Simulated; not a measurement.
# Ionisation energy and size from Mg⁴⁺ to Ar⁴⁺

How do ionisation energy and radius run along this set of elements? Each needs two runs, the species and its ion; the difference of their energies is the Δ-SCF value.

Method: Dirac Kohn-Sham, PBE, spin-unpolarised, spherical densities, finite nucleus; open shells are shared between the two j in proportion to 2j + 1. Code: a radial shooting solver on a logarithmic mesh, Libxc functionals.

**What was measured.**

NIST Atomic Spectra Database reports: ionisation energy of Si⁴⁺ 166.767 eV; ionisation energy of P⁴⁺ 65.0251 eV; ionisation energy of S⁴⁺ 72.5945 eV.

The runs below are set against these values where they give the same quantity.

### Step 1. Starting point

| Item | Value |
| --- | --- |
| species | Mg⁴⁺, Al⁴⁺, Si⁴⁺, P⁴⁺, S⁴⁺, Cl⁴⁺, Ar⁴⁺ |
| runs | 14, each species and its next ion |

In the logs a row gives level, spin channel, occupation and eigenvalue; Etot, Ekin, Encl (electron-nucleus), Eh (Hartree) and Exc are energies, all in hartree; err is the last residual, it the number of iterations.

### Step 2. Mg⁴⁺, [He] 2s2 2p4

Input:

```text
Z 12
configuration [He] 2s2 2p4
relativity Dirac
functional pbe,pbe
spin unpolarised
j_filling average
nucleus finite rms 3.057 fm
c 137.035999084
```

Output:

```text
1s1/2   1   2.0000         -49.94435999
2s1/2   1   2.0000          -5.90712101
2p1/2   1   1.3333          -4.74314445
2p3/2   1   2.6667          -4.72995104
Etot -192.32582696768418
Ekin 192.72143244191366
Encl -436.77848063343583
Eh 65.67989770691202
Exc -13.948676483074017
err 5.629602800851468e-11
it 14
```

The top filled level is 2p3/2, -128.71 eV.

Radial moments (bohr):

| level | occupation | energy (eV) | <r> | outermost maximum (interpolated) | 90 % within | nodes |
| --- | --- | --- | --- | --- | --- | --- |
| 1s1/2 | 2 | -1359.1 | 0.1305 | 0.0850 | 0.233 | 0 |
| 2s1/2 | 2 | -160.74 | 0.6488 | 0.528 | 1.02 | 1 |
| 2p1/2 | 1.33333 | -129.07 | 0.6049 | 0.449 | 1.01 | 0 |
| 2p3/2 | 2.66667 | -128.71 | 0.6066 | 0.451 | 1.01 | 0 |

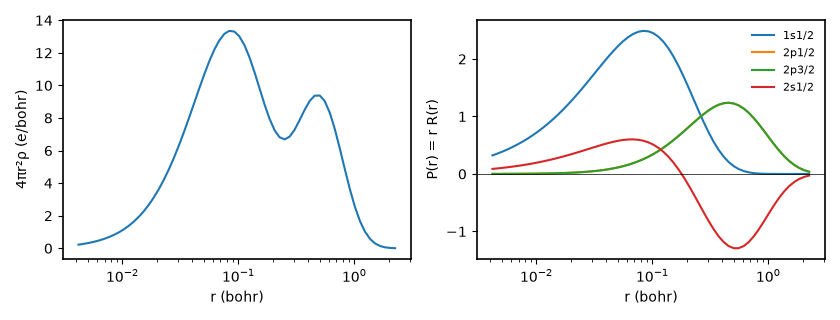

Radial density (left) and radial functions of outer levels (right).

### Step 3. Mg⁵⁺, [He] 2s2 2p3

Settings, as their differences from step 2:

```diff
@@ -1,3 +1,3 @@
 Z 12
-configuration [He] 2s2 2p4
+configuration [He] 2s2 2p3
 relativity Dirac
```

Output:

```text
1s1/2   1   2.0000         -51.65996763
2s1/2   1   2.0000          -7.16129173
2p1/2   1   1.0000          -6.04982031
2p3/2   1   2.0000          -6.03519986
Etot -186.94725345985344
Ekin 187.38189940235205
Encl -416.33241377885025
Eh 54.829840525181126
Exc -12.826579608536372
err 1.5636082922280945e-09
it 13
```

E(Mg⁵⁺) − E(Mg⁴⁺) = 146.36 eV.

### Step 4. Al⁴⁺, [He] 2s2 2p5

Input:

```text
Z 13
configuration [He] 2s2 2p5
relativity Dirac
functional pbe,pbe
spin unpolarised
j_filling average
nucleus finite rms 3.061 fm
c 137.035999084
```

Output:

```text
1s1/2   1   2.0000         -58.45173657
2s1/2   1   2.0000          -6.47912328
2p1/2   1   1.6667          -5.10789289
2p3/2   1   3.3333          -5.08981922
Etot -236.2695109761747
Ekin 236.88382312286183
Encl -542.286563979846
Eh 85.71320001972141
Exc -16.579970138911882
err 1.0858571772629964e-10
it 14
```

2p3/2 is the highest filled level (-138.50 eV).

### Step 5. Al⁵⁺, [He] 2s2 2p4

Settings, as their differences from step 4:

```diff
@@ -1,3 +1,3 @@
 Z 13
-configuration [He] 2s2 2p5
+configuration [He] 2s2 2p4
 relativity Dirac
```

Output:

```text
1s1/2   1   2.0000         -60.24172422
2s1/2   1   2.0000          -7.80884421
2p1/2   1   1.3333          -6.48858537
2p3/2   1   2.6667          -6.46873027
Etot -230.49285135461753
Ekin 231.14779328083065
Encl -519.1759984275498
Eh 72.89274165551062
Exc -15.357387863409077
err 2.323027353544805e-09
it 13
```

Ionisation energy of Al⁴⁺: 157.19 eV.

### Step 6. Si⁴⁺, [Ne]

Input:

```text
Z 14
configuration [Ne]
relativity Dirac
functional pbe,pbe
spin unpolarised
j_filling average
nucleus finite rms 3.1224 fm
c 137.035999084
```

Output:

```text
1s1/2   1   2.0000         -67.65273122
2s1/2   1   2.0000          -7.06931650
2p1/2   1   2.0000          -5.47491021
2p3/2   1   4.0000          -5.45070445
Etot -286.0570999739773
Ekin 286.96652279925104
Encl -663.0642426202745
Eh 109.52163566459477
Exc -19.48101581754863
err 1.4793760855938153e-10
it 14
```

Highest occupied level: 2p3/2 at -148.32 eV.

### Step 7. Si⁵⁺, [He] 2s2 2p5

Settings, as their differences from step 6:

```diff
@@ -1,3 +1,3 @@
 Z 14
-configuration [Ne]
+configuration [He] 2s2 2p5
 relativity Dirac
```

Output:

```text
1s1/2   1   2.0000         -69.51594975
2s1/2   1   2.0000          -8.47286789
2p1/2   1   1.6667          -6.92784552
2p3/2   1   3.3333          -6.90145030
Etot -279.8817739399063
Ekin 280.8331087953721
Encl -637.1544464132805
Eh 94.59973616329627
Exc -18.160172485294073
err 7.950193036843342e-11
it 14
```

Ionisation energy of Si⁴⁺: 168.04 eV.

### Step 8. P⁴⁺, [Ne] 3s1

Input:

```text
Z 15
configuration [Ne] 3s1
relativity Dirac
functional pbe,pbe
spin unpolarised
j_filling average
nucleus finite rms 3.1889 fm
c 137.035999084
```

Output:

```text
1s1/2   1   2.0000         -78.73782315
2s1/2   1   2.0000          -8.45568287
2p1/2   1   2.0000          -6.66653232
2p3/2   1   4.0000          -6.63236380
3s1/2   1   1.0000          -2.14844911
Etot -337.837229939535
Ekin 339.1750853748978
Encl -783.1099113682767
Eh 127.72167668337227
Exc -21.62408062952836
err 1.146283084681612e-09
it 14
```

The top filled level is 3s1/2, -58.462 eV.

### Step 9. P⁵⁺, [Ne]

Settings, as their differences from step 8:

```diff
@@ -1,3 +1,3 @@
 Z 15
-configuration [Ne] 3s1
+configuration [Ne]
 relativity Dirac
```

Output:

```text
1s1/2   1   2.0000         -79.48515161
2s1/2   1   2.0000          -9.15448560
2p1/2   1   2.0000          -7.36869313
2p3/2   1   4.0000          -7.33424807
Etot -335.4463301904638
Ekin 336.78610978396085
Encl -771.2650067451051
Eh 120.27299627082795
Exc -21.24042950014754
err 1.0792151941833617e-10
it 14
```

Ionisation energy of P⁴⁺: 65.060 eV.

### Step 10. S⁴⁺, [Ne] 3s2

Input:

```text
Z 16
configuration [Ne] 3s2
relativity Dirac
functional pbe,pbe
spin unpolarised
j_filling average
nucleus finite rms 3.2611 fm
c 137.035999084
```

Output:

```text
1s1/2   1   2.0000         -90.68906064
2s1/2   1   2.0000          -9.96289984
2p1/2   1   2.0000          -7.97508809
2p3/2   1   4.0000          -7.92813963
3s1/2   1   2.0000          -2.42264287
Etot -394.824285813254
Ekin 396.6945357816253
Encl -915.5720974756632
Eh 147.9740298463687
Exc -23.92075396558474
err 2.055296670100339e-09
it 14
```

Highest occupied level: 3s1/2 at -65.923 eV.

### Step 11. S⁵⁺, [Ne] 3s1

Settings, as their differences from step 10:

```diff
@@ -1,3 +1,3 @@
 Z 16
-configuration [Ne] 3s2
+configuration [Ne] 3s1
 relativity Dirac
```

Output:

```text
1s1/2   1   2.0000         -91.48467442
2s1/2   1   2.0000         -10.70731310
2p1/2   1   2.0000          -8.72378910
2p3/2   1   4.0000          -8.67654651
3s1/2   1   1.0000          -2.96239374
Etot -392.13270489007607
Ekin 394.0149567895817
Encl -902.1540621596735
Eh 139.45000441123938
Exc -23.44360393122369
err 6.934853397942258e-10
it 14
```

E(S⁵⁺) − E(S⁴⁺) = 73.242 eV.

### Step 12. Cl⁴⁺, [Ne] 3s2 3p1

Input:

```text
Z 17
configuration [Ne] 3s2 3p1
relativity Dirac
functional pbe,pbe
spin unpolarised
j_filling average
nucleus finite rms 3.3654 fm
c 137.035999084
```

Output:

```text
1s1/2   1   2.0000        -103.54249166
2s1/2   1   2.0000         -11.62760726
2p1/2   1   2.0000          -9.43635524
2p3/2   1   4.0000          -9.37335492
3s1/2   1   2.0000          -2.71114209
3p1/2   1   0.3333          -2.19256292
3p3/2   1   0.6667          -2.18494336
Etot -456.6615000105758
Ekin 459.1802675309989
Encl -1059.5428379661332
Eh 170.0220521551421
Exc -26.32098173058358
err 3.3141934436617856e-09
it 14
```

3p3/2 is the highest filled level (-59.455 eV).

### Step 13. Cl⁵⁺, [Ne] 3s2

Settings, as their differences from step 12:

```diff
@@ -1,3 +1,3 @@
 Z 17
-configuration [Ne] 3s2 3p1
+configuration [Ne] 3s2
 relativity Dirac
```

Output:

```text
1s1/2   1   2.0000        -104.35226390
2s1/2   1   2.0000         -12.38128101
2p1/2   1   2.0000         -10.19618168
2p3/2   1   4.0000         -10.13283280
3s1/2   1   2.0000          -3.28590527
Etot -454.19668249131485
Ekin 456.7446730756956
Encl -1045.88524421802
Eh 160.7510202088967
Exc -25.80713155788709
err 1.2848912798487595e-09
it 14
```

E(Cl⁵⁺) − E(Cl⁴⁺) = 67.071 eV.

### Step 14. Ar⁴⁺, [Ne] 3s2 3p2

Input:

```text
Z 18
configuration [Ne] 3s2 3p2
relativity Dirac
functional pbe,pbe
spin unpolarised
j_filling average
nucleus finite rms 3.4274 fm
c 137.035999084
```

Output:

```text
1s1/2   1   2.0000        -117.26373765
2s1/2   1   2.0000         -13.41219899
2p1/2   1   2.0000         -11.01359770
2p3/2   1   4.0000         -10.93075367
3s1/2   1   2.0000          -2.99935701
3p1/2   1   0.6667          -2.41377189
3p3/2   1   1.3333          -2.40363114
Etot -523.9050238342032
Ekin 527.2184398637173
Encl -1216.6860968566084
Eh 194.42697541260813
Exc -28.864342253920277
err 2.7965863372921887e-09
it 14
```

3p3/2 is the highest filled level (-65.406 eV).

### Step 15. Ar⁵⁺, [Ne] 3s2 3p1

Settings, as their differences from step 14:

```diff
@@ -1,3 +1,3 @@
 Z 18
-configuration [Ne] 3s2 3p2
+configuration [Ne] 3s2 3p1
 relativity Dirac
```

Output:

```text
1s1/2   1   2.0000        -118.11475678
2s1/2   1   2.0000         -14.20593989
2p1/2   1   2.0000         -11.81404611
2p3/2   1   4.0000         -11.73081091
3s1/2   1   2.0000          -3.61977478
3p1/2   1   0.3333          -3.01950662
3p3/2   1   0.6667          -3.00830096
Etot -521.1980253770394
Ekin 524.5425601289523
Encl -1201.467139173279
Eh 184.0095601193422
Exc -28.283006452054856
err 2.77390710839307e-09
it 14
```

Ionisation energy of Ar⁴⁺: 73.661 eV.

### Step 16. Summary of results

| species | configuration | Δ-SCF (eV) | NIST (eV) | −ε(HOMO) (eV) | its level | widest level | its <r> (bohr) |
| --- | --- | --- | --- | --- | --- | --- | --- |
| Mg⁴⁺ | [He] 2s2 2p4 | 146.36 | 141.33 (semi-emp.) | 128.71 | 2p3/2 | 2s1/2 | 0.649 |
| Al⁴⁺ | [He] 2s2 2p5 | 157.19 | 153.83 (semi-emp.) | 138.50 | 2p3/2 | 2s1/2 | 0.604 |
| Si⁴⁺ | [Ne] | 168.04 | 166.77 (exp.) | 148.32 | 2p3/2 | 2s1/2 | 0.564 |
| P⁴⁺ | [Ne] 3s1 | 65.060 | 65.025 (exp.) | 58.462 | 3s1/2 | 3s1/2 | 1.60 |
| S⁴⁺ | [Ne] 3s2 | 73.242 | 72.595 (exp.) | 65.923 | 3s1/2 | 3s1/2 | 1.47 |
| Cl⁴⁺ | [Ne] 3s2 3p1 | 67.071 | 67.7 (semi-emp.) | 59.455 | 3p3/2 | 3p3/2 | 1.45 |
| Ar⁴⁺ | [Ne] 3s2 3p2 | 73.661 | 74.8 (semi-emp.) | 65.406 | 3p3/2 | 3p3/2 | 1.34 |

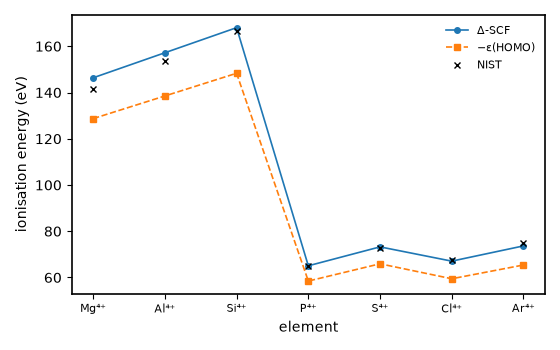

Computed and tabulated ionisation energies along the set.

In words: Reference values: NIST Atomic Spectra Database (exp. measured, semi-emp. semi-empirical, theory a theoretical value adopted there). By these runs, which need not match the measured order, Si⁴⁺ holds its electron most tightly (168.04 eV) and P⁴⁺ least (65.060 eV); the widest outer orbital is the 3s1/2 of P⁴⁺. Against the measured or semi-empirical entries the Δ-SCF values err by +0.7 % on average (signed), at worst +3.6 % (Mg⁴⁺). For Mg⁴⁺, Al⁴⁺, Si⁴⁺ the highest level isn't the widest one, so −ε(HOMO) and <r> belong to different orbitals, and Δ-SCF follows the ion's typed configuration. Spin polarisation and multiplet splitting are left out, so open shells lie too high by an amount that depends on their filling.

Run times: 14 timed runs behind this took 0.03 to 0.06 s of wall time each (median 0.04 s), on one thread (processor not recorded).
